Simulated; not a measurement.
**YMgNi4: densities and their changes**

Space group F-43m; the calculation finds a residual pressure of about 4 GPa at this fixed cell; computed without spin polarisation. The cell comes from a database of computed structures, not from a measurement.

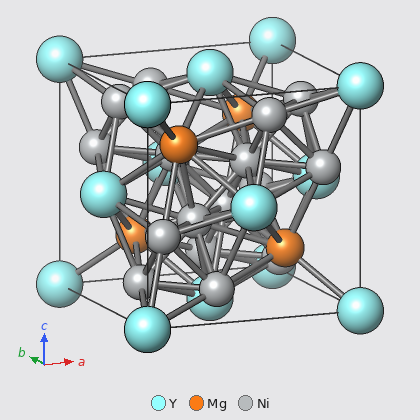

The conventional cell.

Input

```
crystal:
  lattice:
    - [0.0, 3.4712388964, 3.4712388964]
    - [3.4712388964, 0.0, 3.4712388964]
    - [3.4712388964, 3.4712388964, 0.0]
  atoms:
    - { symbol: "Y", position: [0.0, 0.0, 0.0] }
    - { symbol: Mg, position: [0.25, 0.25, 0.25] }
    - { symbol: Ni, position: [0.62345043, 0.62345043, 0.62345043] }
    - { symbol: Ni, position: [0.62345043, 0.62345043, 0.1296487] }
    - { symbol: Ni, position: [0.1296487, 0.62345043, 0.62345043] }
    - { symbol: Ni, position: [0.62345043, 0.1296487, 0.62345043] }
basis:
  ecutwfc: 420
  fft_grid_basis: typed
kpoints:
  mp_grid: { grid: [8, 8, 8] }
hamiltonian:
  xc: pbe
  pseudopotentials: { kind: paw }
scf:
  occupations: { method: gaussian, width: 0.05 }
output:
  forces: true
  stress: true
  eigenvalues: true
  bader: true
  write_density: true
  volumetric_format: npy
  elf: true
```

Launched as:

```sh
dft run input.yaml --threads 2 --pin off --max-ram 4096MiB --backend cpu --events-out ev --progress --plain --runs-dir out
```

The picture shows the conventional cell (a = 6.94 Å, b = 6.94 Å, c = 6.94 Å, α = 90.00°, β = 90.00°, γ = 90.00°).

The calculation used an electronic-structure code, DFT PBE, scalar-relativistic, plane waves, PAW.

Core electrons are frozen (PAW), so the maps are meaningful between the atoms, not at the nuclei.

Part 1: Bonding charge

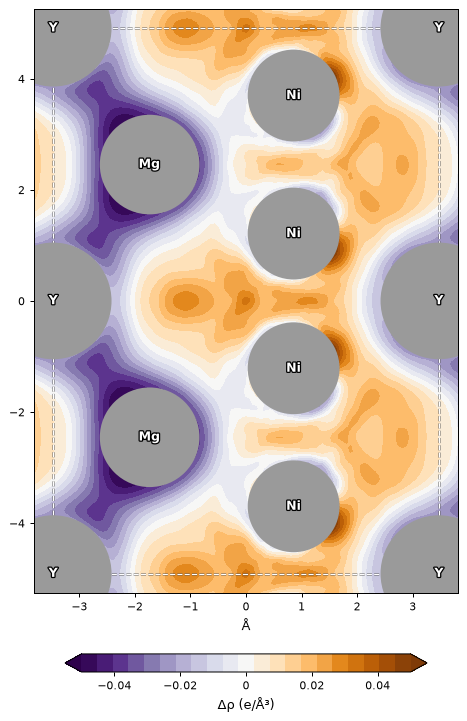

Deformation density (self-consistent density less superposed neutral spherical atoms): a map on the (110) plane of the conventional cell, with grey discs over the atomic cores. Cores are masked to 1.0 Å (Y), 0.9 Å (Mg) and 0.8 Å (Ni).

Question: Where does charge go when the atoms form this crystal?

Answer: Ni–Ni (2.42 Å): Δρ is +0.03 e/Å³ at the midpoint. Mg–Ni (2.88 Å): Δρ is −0.005 e/Å³ at the midpoint. Ni–Y (2.88 Å): Δρ is about zero at the midpoint. Mg–Y (3.01 Å): Δρ is −0.04 e/Å³ at the midpoint. Over the whole cell, outside the masked cores, the largest gain lies at the edge of the masked core of Ni, and the largest loss, 0.05 e/Å³, lies 1.0 Å from a magnesium nucleus. The rearranged charge, half the integral of |Δρ|, is about 0.12 e an atom. Bader charges: Y +1.41, Mg +1.48 and Ni −0.72 e. Among metals such charges hang on how the charge between the atoms is shared out.

Part 2: States by energy

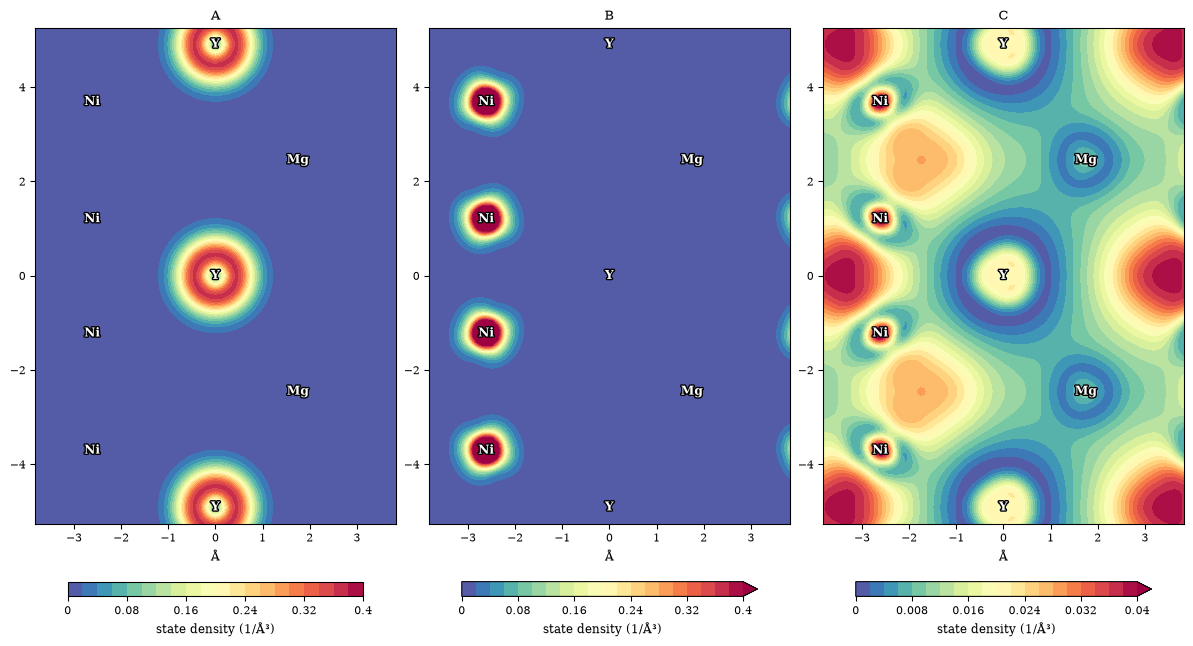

YMgNi4: densities of the states in three energy windows, on the (101) plane of the conventional cell.

Question: The windows, about the Fermi level, are −21.86 to −21.76 eV, −7.8 to −5.2 eV and −1.2 to 0.0 eV. Which panel shows which?

Answer: Panel A: −21.86 to −21.76 eV, a separate group of bands (semicore or deep states), mainly Y 4p (over 95 %).
Panel B: −1.2 to 0.0 eV, the filled states just under the Fermi level, mainly Ni 3d (95 %).
Panel C: −7.8 to −5.2 eV, the lower third of the occupied valence band, mainly Ni 4s (65 %), Y 5s (10 %) and Mg 3s (10 %).
The characters are Löwdin shares on a minimal set of atomic orbitals.

Part 3: Change of volume

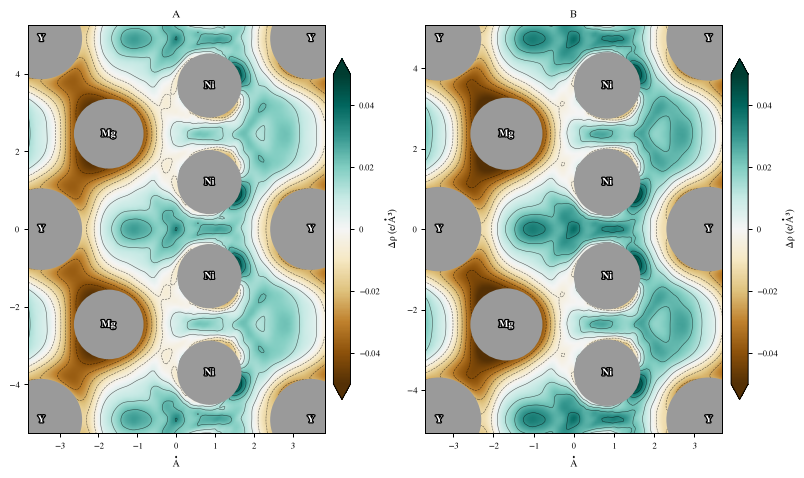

YMgNi4: deformation density on the (110) plane of the conventional cell at two volumes, with the same fractional coordinates and one colour scale. Grey discs cover the cores. Panel B has 90 % of the volume of panel A.

Question: What changes between the database cell and the scaled one?

Answer: From A to B, Ni–Ni goes from 2.42 to 2.34 Å, and Δρ at its midpoint from +0.026 to +0.033 e/Å³. From A to B, Mg–Ni goes from 2.88 to 2.78 Å, and Δρ at its midpoint stays at −0.005 e/Å³. From A to B, Ni–Y goes from 2.88 to 2.78 Å, and Δρ at its midpoint stays at about zero. The pressure is 4 GPa in A and 22 GPa in B. The rearranged charge is 0.12 e an atom in A and 0.13 e in B.

Part 4: Taking out a sublattice

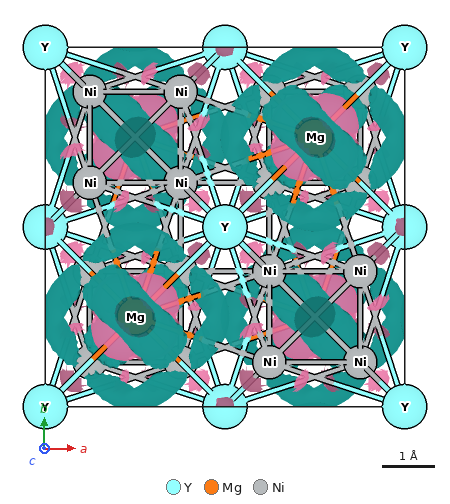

*Density of the crystal less the densities of its Mg sublattice and of the rest (Y and Ni), each computed alone with the atoms in place (the rest with spin, the Mg sublattice without): teal surfaces at +0.015 and pink ones at −0.015 e/Å³, in the conventional cell seen along the c axis (the regions close to the nuclei are left out). Cores are masked to 1.0 Å (Y), 0.9 Å (Mg) and 0.8 Å (Ni).*

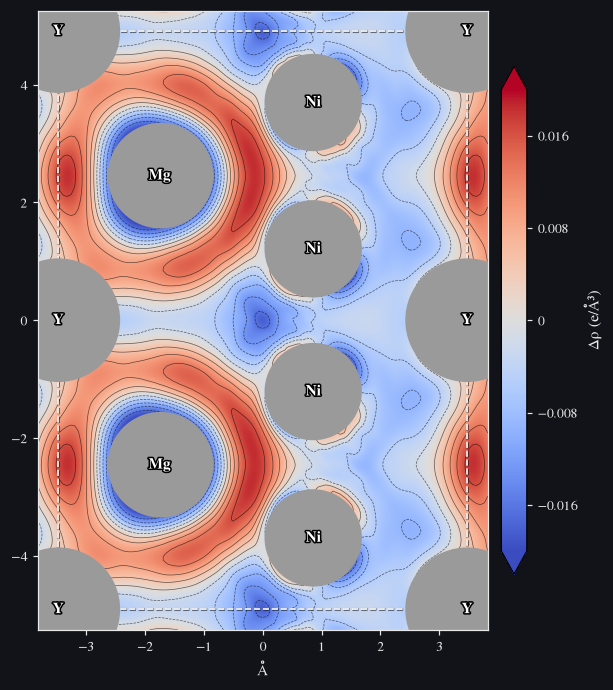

The same field as a map on the (011) plane of the conventional cell, with grey discs over the atomic cores.

Question: What does the difference density show?

Answer: Over the whole cell, outside the masked cores, the largest gain, 0.018 e/Å³, lies 1.5 Å from a nickel nucleus and 1.6 Å from a magnesium one, and the largest loss, 0.018 e/Å³, lies 1.5 Å from a nickel nucleus.
- About 0.4 e is rearranged for each Mg atom.
- By Bader's partition Mg carries +1.48 e, so it gives electrons to the rest. Among metals such charges hang on how the charge between the atoms is shared out.

Question: What is E(crystal) − E(Mg sublattice) − E(rest) for each Mg atom?

Answer: E(crystal) − E(Mg sublattice) − E(rest) is −3.1 eV for each Mg atom (negative: bound). The references are the frozen sublattices, not the elements, so this isn't a formation energy. A moment in a sublattice run without spin would make it less negative.

Part 5: Putting it together

The two pressures give a mean stiffness −ΔP/Δln V of about 176 GPa over this range, with the atoms held at their fractional positions.

Time and hardware: 5 timed runs behind this took 3.1 to 66 s of wall time each (median 36 s), on 2 threads of Arm Neoverse N1. The hosts were shared with other jobs. The program was a development build.
